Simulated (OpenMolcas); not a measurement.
**Cr²⁺ among point charges: CASSCF and CASPT2 levels and susceptibility**

How does a field of 6 point charges split the states of Cr²⁺, and what χT follows?

Program: OpenMolcas 26.06. Level of theory: state-averaged CASSCF and CASPT2, spin-orbit coupling by RASSI with atomic mean-field integrals. These are calculated values, not measurements, unless marked.

### Step 1. The system

* Species: Cr²⁺ (chromium, Z = 24, 22 electrons)
* Basis: ANO-RCC-VDZP [5s4p2d1f], 34 functions
* Scalar Hamiltonian: DKH2, point nucleus
* Inactive shells: 1s 2s 2p 3s 3p
* Active space: 4 electrons in 5 orbitals (3d)
* Some configurations of this space: 3d4
* Orbitals: optimised for each spin and parity, averaged over all roots

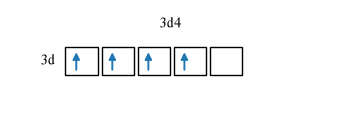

Outer shells as boxes.

The ion sits among 6 point charges of -0.65 e arranged as an octahedron (Oh), 1.82 Å from the ion.

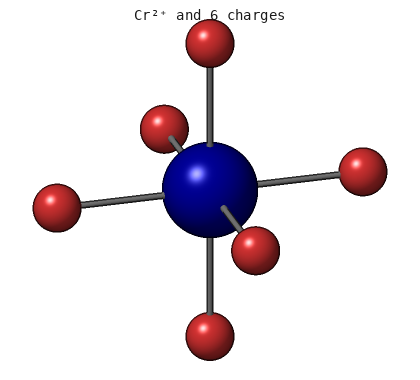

The ion and the point charges (red).

Each step is its own input file, run in one work folder so that later steps find the files of earlier ones. Labels, J, g values, rates, χT and fits are worked out afterwards by a script from the matrices that RASSI stores. The input lists half of the charges; inversion (Group=XYZ) makes the rest.

### Step 2. Basis and integrals

The input, a.inp:

```
&GATEWAY
Coord
1

Cr 0.0 0.0 0.0
Basis=ANO-RCC-VDZP
Group=XYZ
NoMove
AngMom=0.0 0.0 0.0
AMFI
XField
3 Angstrom 0
1.820000 0.000000 0.000000 -0.650000
0.000000 1.820000 0.000000 -0.650000
0.000000 0.000000 1.820000 -0.650000
&SEWARD
```

The run is started by

```sh
$ OMP_NUM_THREADS=1 MOLCAS_MEM=1689 MOLCAS_PROJECT=a pymolcas a.inp > a.log
```

Log:

```text
Basis set label: CR.ANO-RCC...5S4P2D1F.

      Electronic valence basis set:
      ------------------
      Associated Effective Charge  24.000000 au
      Associated Actual Charge     24.000000 au
      Nuclear Model: Point charge

      Shell  nPrim  nBasis  Cartesian Spherical Contaminant
         s      21       5        X
         p      15       4        X
         d      10       2                 X
         f       6       1                 X
                  Relativistic Douglas-Kroll-Hess integrals:
                    - DKH order of Hamiltonian: 2
                    - DKH order of Properties : 0
                  Atomic mean-field integrals
```

### Step 3. Reference wave functions, quintets of even parity, 5 roots

The input, a.inp:

```
&RASSCF
FileOrb=start.orb
Symmetry=1
Spin=5
nActEl=4 0 0
Inactive=3 6
Ras2=5 0
CIRoot=5 5 1
SDav=5
CIMx=300
Iter=120 100
PrWF=0.3
OrbListing=Nothing
MaxOrb=0
>>> COPY $Project.JobIph JOB001
```

start.orb holds the contracted functions of the basis, ordered by shell, or the orbitals of the step before.

Log, shortened:

```text
[...]
      Number of active orbitals                  5
[...]
      Spin quantum number                      2.0
[...]
      Active orbitals                            5   0
[...]
      Number of CSFs                             5
      Number of root(s) required                 5
[...]
      Convergence after  9 iterations
[...]
      Natural orbitals and occupation numbers for root  1
      sym 1:   0.000000   1.000000   1.000000   1.000000   1.000000
      Natural orbitals and occupation numbers for root  2
      sym 1:   1.000000   1.000000   0.000000   1.000000   1.000000
      Natural orbitals and occupation numbers for root  3
      sym 1:  -0.000000   1.000000   1.000000   1.000000   1.000000
::    RASSCF root number  1 Total energy:  -1051.14222478
::    RASSCF root number  2 Total energy:  -1051.14222478
::    RASSCF root number  3 Total energy:  -1051.12583225
::    RASSCF root number  4 Total energy:  -1051.12583225
::    RASSCF root number  5 Total energy:  -1051.12583225
```

### Step 4. CASSCF: triplets of even parity, 45 roots

The input, a.inp:

```
&RASSCF
FileOrb=start.orb
Symmetry=1
Spin=3
nActEl=4 0 0
Inactive=3 6
Ras2=5 0
CIRoot=45 45 1
SDav=45
CIMx=300
Iter=120 100
PrWF=0.3
OrbListing=Nothing
MaxOrb=0
>>> COPY $Project.JobIph JOB002
```

The run is started by

```sh
$ OMP_NUM_THREADS=1 MOLCAS_MEM=1689 MOLCAS_PROJECT=a pymolcas a.inp > a.log
```

Log, shortened:

```text
[...]
      Number of active orbitals                  5
[...]
      Spin quantum number                      1.0
[...]
      Active orbitals                            5   0
[...]
      Number of CSFs                            45
      Number of root(s) required                45
[...]
      Convergence after  8 iterations
[...]
      Natural orbitals and occupation numbers for root  1
      sym 1:   0.082727   1.750835   1.019858   0.971125   0.175454
      Natural orbitals and occupation numbers for root  2
      sym 1:   0.094668   1.010922   0.979751   1.755736   0.158923
      Natural orbitals and occupation numbers for root  3
      sym 1:   0.198348   0.072663   1.733095   0.992687   1.003206
::    RASSCF root number  1 Total energy:  -1051.06304920
::    RASSCF root number  2 Total energy:  -1051.06304920
::    RASSCF root number  3 Total energy:  -1051.06304920
[...]
::    RASSCF root number 27 Total energy:  -1051.01359733
::    RASSCF root number 28 Total energy:  -1051.00940006
::    RASSCF root number 29 Total energy:  -1051.00940006
::    RASSCF root number 30 Total energy:  -1051.00940006
```

### Step 5. CASSCF: singlets of even parity, 50 roots

The input, a.inp:

```
&RASSCF
FileOrb=start.orb
Symmetry=1
Spin=1
nActEl=4 0 0
Inactive=3 6
Ras2=5 0
CIRoot=50 50 1
SDav=50
CIMx=300
Iter=120 100
PrWF=0.3
OrbListing=Nothing
MaxOrb=0
>>> COPY $Project.JobIph JOB003
```

The run is started by

```sh
$ OMP_NUM_THREADS=1 MOLCAS_MEM=1689 MOLCAS_PROJECT=a pymolcas a.inp > a.log
```

Log, shortened:

```text
[...]
      Number of active orbitals                  5
[...]
      Spin quantum number                      0.0
[...]
      Active orbitals                            5   0
[...]
      Number of CSFs                            50
      Number of root(s) required                50
[...]
      Convergence after  7 iterations
[...]
      Natural orbitals and occupation numbers for root  1
      sym 1:   0.090457   0.879074   1.782191   1.100961   0.147317
      Natural orbitals and occupation numbers for root  2
      sym 1:   0.121723   1.639130   0.642426   1.470145   0.126576
      Natural orbitals and occupation numbers for root  3
      sym 1:   0.123598   0.773275   1.722277   0.141093   1.239757
::    RASSCF root number  1 Total energy:  -1051.01962189
::    RASSCF root number  2 Total energy:  -1051.01962189
::    RASSCF root number  3 Total energy:  -1051.01962189
[...]
::    RASSCF root number 27 Total energy:  -1050.95240707
::    RASSCF root number 28 Total energy:  -1050.95240707
::    RASSCF root number 29 Total energy:  -1050.93400843
::    RASSCF root number 30 Total energy:  -1050.93400843
```

### Step 6. RASSI: spin-orbit coupling between the states

The input, a.inp:

```
&RASSI
NrOfJobIphs=3 5 45 50
1 2 3 4 5
1 2 3 4 5 6 7 8 9 10 11 12 13 14 15 16 17 18 19 20 21 22 23 24 25 26 27
28 29 30 31 32 33 34 35 36 37 38 39 40 41 42 43 44 45
1 2 3 4 5 6 7 8 9 10 11 12 13 14 15 16 17 18 19 20 21 22 23 24 25 26 27
28 29 30 31 32 33 34 35 36 37 38 39 40 41 42 43 44 45 46 47 48 49 50
IphNames
JOB001
JOB002
JOB003
EJob
SpinOrbit
DIPRint=1.0
SOCoupling=1000.0
Subsets=2
Property=9
'ANGMOM' 1 'ANGMOM' 2 'ANGMOM' 3 'MLTPL  1' 1 'MLTPL  1' 2 'MLTPL  1' 3
'AMFI' 1 'AMFI' 2 'AMFI' 3
SOProperty=3
'ANGMOM' 1 'ANGMOM' 2 'ANGMOM' 3
```

Log, shortened:

```text
SPIN-FREE ENERGIES:
  (Shifted by EMIN (a.u.) =      -1051.1422247796)
 SF State       Relative EMIN(au)   Rel lowest level(eV)    D:o, cm**(-1)      L_eff
     1             0.0000000000        0.0000000000              0.0000         2.0
     2             0.0000000000        0.0000000000              0.0000         2.0
     3             0.0163925283        0.4460634180           3597.7441         2.0
     4             0.0163925283        0.4460634180           3597.7441         2.0
     5             0.0163925283        0.4460634180           3597.7441         2.0
     6             0.0791755800        2.1544772892          17377.0312         4.4
     7             0.0791755800        2.1544772892          17377.0312         4.4
     8             0.0791755800        2.1544772892          17377.0312         4.4
     9             0.0895146482        2.4358176670          19646.1944         5.0
    10             0.0895146482        2.4358176670          19646.1944         5.0
[...]
Eigenvalues of complex Hamiltonian:
   -----------------------------------
  (Shifted by EMIN (a.u.) =      -1051.1422247796)
 SO State       Relative EMIN(au)   Rel lowest level(eV)    D:o, cm**(-1)     J-value
     1            -0.0001927145        0.0000000000              0.0000         2.2
     2            -0.0001477787        0.0012227644              9.8623         2.5
     3            -0.0001477787        0.0012227644              9.8623         2.5
     4            -0.0001477787        0.0012227644              9.8623         1.5
     5            -0.0001028088        0.0024464590             19.7320         2.3
     6            -0.0001028088        0.0024464590             19.7320         2.2
     7            -0.0000638714        0.0035059988             28.2778         2.3
     8            -0.0000638714        0.0035059988             28.2778         2.3
     9            -0.0000638714        0.0035059988             28.2778         2.3
    10            -0.0000246182        0.0045741313             36.8929         2.4
    11             0.0158056215        0.4353368993           3511.2289         2.0
[...]
```

Time for these steps: 23 s (1 thread, shared host).

Spin-free states, with their symmetry labels:

```tsv
state	degeneracy	E (cm-1)	free-ion L (%)
5E	2	0	D (100)
5T2	3	3598	D (100)
3T1	3	17377	H (68)
3E	2	19646	H (98)
3T1	3	20578	H (46)
3T2	3	20868	H (64)
3A2	1	22481	F (100)
3T1	3	23713	H (63)
3A1	1	23995	G (100)
3T2	3	24672	F (55)
3E	2	25931	G (94)
3T1	3	26527	G (70)
1T2	3	26908	I (55)
1E	2	27174	I (87)
3T1	3	28230	F (45)
3T2	3	29152	G (86)
1A2	1	29220	I (99)
1T2	3	29634	I (56)
1A1	1	29661	I (47)
1T1	3	30396	I (58)
3E	2	32524	D (95)
1T2	3	32818	I (86)
1E	2	33408	G (89)
3T2	3	34249	D (97)
```

With spin-orbit coupling:

| E (cm-1) | Degeneracy | Label | 2S+1 |
| --- | --- | --- | --- |
| 0.0 | 1 | A1 | 5 |
| 9.9 | 3 | T1 | 5 |
| 19.7 | 2 | E | 5 |
| 28.3 | 3 | T2 | 5 |
| 36.9 | 1 | A2 | 5 |
| 3511 | 3 | T2 | 5 |
| 3520 | 3 | T1 | 5 |
| 3530 | 1 | A1 | 5 |
| 3700 | 3 | T1 | 5 |
| 3705 | 2 | E | 5 |
| 3819 | 3 | T2 | 5 |
| 17347 | 1 | A1 | 3 |
| 17388 | 3 | T1 | 3 |
| 17408 | 3 | T2 | 3 |
| 17418 | 2 | E | 3 |
| 19670 | 3 | T2 | 3 |
| 19671 | 3 | T1 | 3 |
| 20190 | 1 | A1 | 3 |
| 20402 | 3 | T1 | 3 |
| 20800 | 2 | E | 3 |
| 20833 | 3 | T2 | 3 |
| 20850 | 3 | T1 | 3 |
| 20853 | 2 | E | 3 |
| 20953 | 3 | T2 | 3 |

The table of states holds 24 of 43 computed; the rest, higher up, is left out.

Powder χT (cm³ K/mol): 0.73 at 2 K, 1.62 at 5 K, 2.24 at 10 K, 2.58 at 20 K, 2.75 at 50 K, 2.80 at 100 K, 2.83 at 150 K, 2.84 at 200 K, 2.86 at 250 K, 2.88 at 300 K.

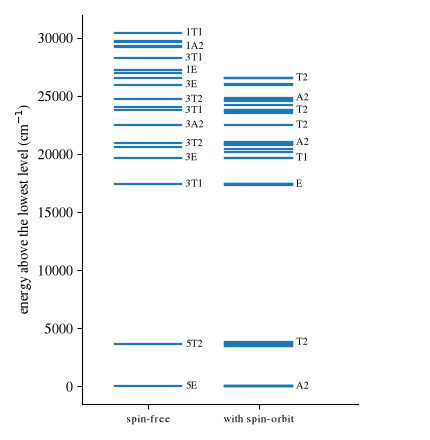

The states in the field without (left) and with (right) spin-orbit coupling.

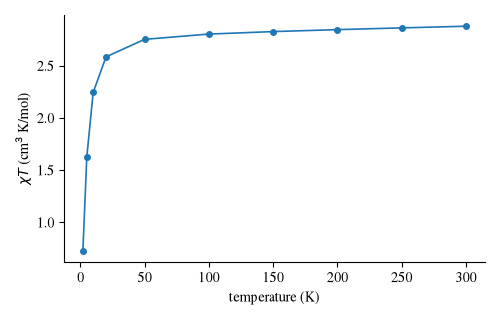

χT against temperature.

Orbitals of the lowest block (energies include the constant potential of the surroundings):

```tsv
shell	space	energy (hartree)	mean occupation	⟨r²⟩ (bohr²)
1s	inactive	-221.7279	2.000	0.00539
2s	inactive	-26.2813	2.000	0.100
2p	inactive	-21.9191	6.000	0.0824
3s	inactive	-3.0608	2.000	0.932
3p	inactive	-1.7722	6.000	1.09
3d	RAS2		4.000	1.97
```

### Step 7. CASPT2: IPEA 0.25, imaginary shift 0.1 (closed shells correlated: 3s 3p)

The input, a.inp:

```
>>> COPY JOB001 $Project.JobIph
&CASPT2
Multistate=5 1 2 3 4 5
NoMult
Frozen=2 3
IPEA=0.25
Imaginary=0.1
MaxIter=60
WThr=0.0 0.3 0.05
PrWF=0.5
NoMix
>>> COPY JOB002 $Project.JobIph
&CASPT2
Multistate=45 1 2 3 4 5 6 7 8 9 10 11 12 13 14 15 16 17 18 19 20 21 22
23 24 25 26 27 28 29 30 31 32 33 34 35 36 37 38 39 40 41 42 43 44 45
NoMult
Frozen=2 3
IPEA=0.25
Imaginary=0.1
MaxIter=60
WThr=0.0 0.3 0.05
PrWF=0.5
NoMix
>>> COPY JOB003 $Project.JobIph
&CASPT2
Multistate=50 1 2 3 4 5 6 7 8 9 10 11 12 13 14 15 16 17 18 19 20 21 22
23 24 25 26 27 28 29 30 31 32 33 34 35 36 37 38 39 40 41 42 43 44 45 46
47 48 49 50
NoMult
Frozen=2 3
IPEA=0.25
Imaginary=0.1
MaxIter=60
WThr=0.0 0.3 0.05
PrWF=0.5
NoMix
```

The run is started by

```sh
$ OMP_NUM_THREADS=1 MOLCAS_MEM=1689 MOLCAS_PROJECT=a pymolcas a.inp > a.log
```

Log, shortened:

```text
[...]
      Active orbitals                            5   0
[...]
      E2 (Variational):          -0.3022176005
      Total energy:           -1051.4444423801
[...]
::    CASPT2 Root  1     Total energy:  -1051.44444238
::    CASPT2 Root  2     Total energy:  -1051.44439469
[...]
::    CASPT2 Root 27     Total energy:  -1051.27521504
::    CASPT2 Root 28     Total energy:  -1051.27518505
::    CASPT2 Root 29     Total energy:  -1051.26315449
::    CASPT2 Root 30     Total energy:  -1051.26323900
```

This run: 5.7 s of run time, 1 thread, shared host.

SS-CASPT2: lowest energy less the reference's lowest, -0.3022 hartree; reference weights 0.926 to 0.948.

Spin-free states, with their symmetry labels:

```tsv
state	degeneracy	E (cm-1)	free-ion L (%)
5E	2	0	D (100)
5T2	3	4069	D (100)
3T1	3	16226	H (68)
3T1	3	17677	H (46)
3E	2	18044	H (98)
3T2	3	18490	H (64)
3A2	1	19034	F (100)
3A1	1	20717	G (100)
3T1	3	21996	H (63)
3T2	3	22527	F (55)
3E	2	22892	G (94)
3T1	3	23950	G (70)
1T2	3	24615	I (55)
1E	2	24936	I (87)
1A1	1	25496	I (47)
1T2	3	26213	I (56)
3T2	3	26697	G (86)
1A2	1	26707	I (99)
1T1	3	26715	I (58)
3T1	3	26853	F (45)
3E	2	27507	D (95)
3T2	3	29075	D (97)
1E	2	29464	G (89)
1T2	3	30875	I (86)
```

With spin-orbit coupling:

| E (cm-1) | Degeneracy | Label | 2S+1 |
| --- | --- | --- | --- |
| 0 | 1 | A1 | 5 |
| 9 | 3 | T1 | 5 |
| 18 | 2 | E | 5 |
| 26 | 3 | T2 | 5 |
| 34 | 1 | A2 | 5 |
| 3980 | 3 | T2 | 5 |
| 3990 | 3 | T1 | 5 |
| 3990 | 1 | A1 | 5 |
| 4170 | 3 | T1 | 5 |
| 4170 | 2 | E | 5 |
| 4280 | 3 | T2 | 5 |
| 16140 | 1 | A1 | 3 |
| 16220 | 3 | T1 | 3 |
| 16240 | 3 | T2 | 3 |
| 16250 | 2 | E | 3 |
| 17330 | 1 | A1 | 3 |
| 17510 | 3 | T1 | 3 |
| 17930 | 3 | T2 | 3 |
| 17940 | 2 | E | 3 |
| 18060 | 3 | T1 | 3 |
| 18070 | 3 | T2 | 3 |
| 18440 | 2 | E | 3 |
| 18470 | 3 | T1 | 3 |
| 18570 | 3 | T2 | 3 |

Powder χT (cm³ K/mol): 0.79 at 2 K, 1.72 at 5 K, 2.32 at 10 K, 2.64 at 20 K, 2.78 at 50 K, 2.83 at 100 K, 2.85 at 150 K, 2.86 at 200 K, 2.88 at 250 K, 2.89 at 300 K.

A ligand-field fit to the states below 45000 cm-1 gives 10Dq = 4211 cm-1, B = 774 cm-1 and C = 3491 cm-1 (C/B = 4.51), with a deviation of 641 cm-1.

### Step 8. The methods side by side

A. CASSCF
B. SS-CASPT2, IPEA 0.25, imaginary shift 0.1 (closed shells correlated: 3s 3p)

```tsv
method	ground state	first state of that spin (cm-1)	first gap with spin-orbit (cm-1)	χT at 300 K
A	5E	5T2 3598	9.9	2.88
B	5E	5T2 4069	9.2	2.89
```

### Step 9. Results

| quantity | value |
| --- | --- |
| method | SS-CASPT2, IPEA 0.25, imaginary shift 0.1 (closed shells correlated: 3s 3p) |
| spin-free ground state | 5E, 2-fold in its orbital part |
| first state of the same spin within the active space | 5T2 at 4070 cm⁻¹ |
| lowest level | 1-fold A1 |
| next level | 9.2 cm⁻¹ |
| χT at 300 K | 2.89 cm³ K/mol |
| effective moment at 300 K | 4.81 μB |

Cost by method:

```tsv
method	time of its own steps	time with the reference
A. CASSCF	23 s	23 s
B. SS-CASPT2, IPEA 0.25, imaginary shift 0.1, +3s 3p	5.7 s	29 s
```

Times are of one thread on a shared host.

In words: The spin-free ground state (5E) comes to 100 % from free-ion D terms and keeps the highest spin of the shell. χT at 300 K is 2.89, against 3.01 cm³ K/mol for the spin alone; near agreement at one temperature doesn't show that the orbital moment is quenched. An active space of the d shell alone favours high spin; real ions in strong fields can be low spin. A ligand-field fit to the states below 45000 cm-1 gives 10Dq = 4211 cm-1, B = 774 cm-1 and C = 3491 cm-1 (C/B = 4.51), with a deviation of 641 cm-1. CASPT2 does not keep the components of a term degenerate, and the means are used. An orbital doublet at a regular site is open to a Jahn-Teller distortion, which this geometry leaves out. The field of point charges can differ much from that of real complexes. With metal d orbitals alone active, the gaps between spin states are rough; where two lie within a few thousand cm-1, their order is open. Point charges carry no covalency, so the field is a model and not that of real ligands.

Time and hardware: of two timed runs behind this, the shorter took 5.7 s of wall time and the longer 23 s, on one thread (processor not recorded).
